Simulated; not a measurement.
# SnO₂: anisotropic transport of electrons

Cassiterite (SnO₂), tetragonal, space group P4₂/mnm (No. 136), with a = 4.738 Å and c = 3.187 Å. The plot compares the c axis with directions perpendicular to it, at 300 K. Bands from Quantum ESPRESSO (PBE, 10 × 10 × 14 k-points) were interpolated to a fine mesh. The Boltzmann equation is solved for rigid bands with a constant relaxation time τ.

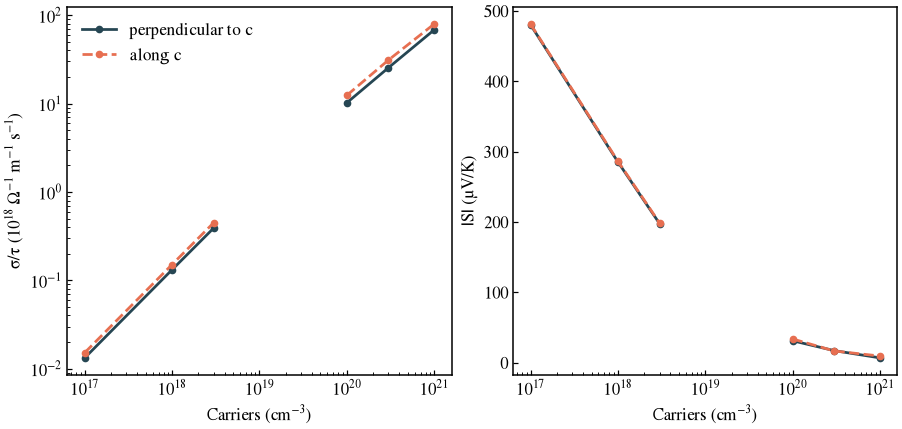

At 10²⁰ electrons per cm³ σ/τ is 1.2 times as large along c as perpendicular to it, while |S| differs by 3 µV/K (31 perpendicular to c, 34 along it). The ratio is that of σ/τ; a relaxation time that depends on direction would change it. Points that the mesh of k-points doesn't resolve are missing. Spin–orbit coupling is left out.

Values given without a source come from calculations.

Measured cost of this study's runs, whether or not they are used above (Quantum ESPRESSO's pw.x, PBE, SnO2, 6 atoms, cutoff 60 Ry), all on 4 MPI ranks of Arm Neoverse V1, shared host:

| run | k-mesh | dense mesh | wall time |
| --- | --- | --- | --- |
| SCF | 6×6×8 | – | 39 s |
| states at fixed density | 10×10×14 | 10×10×14 | 56 s |
| bands at fixed density | – | – | 33 s |

Each time is that of one step. Some steps read the files of earlier runs, which need not all be listed here.

[This study's Quantum ESPRESSO runs used version 7.5.]
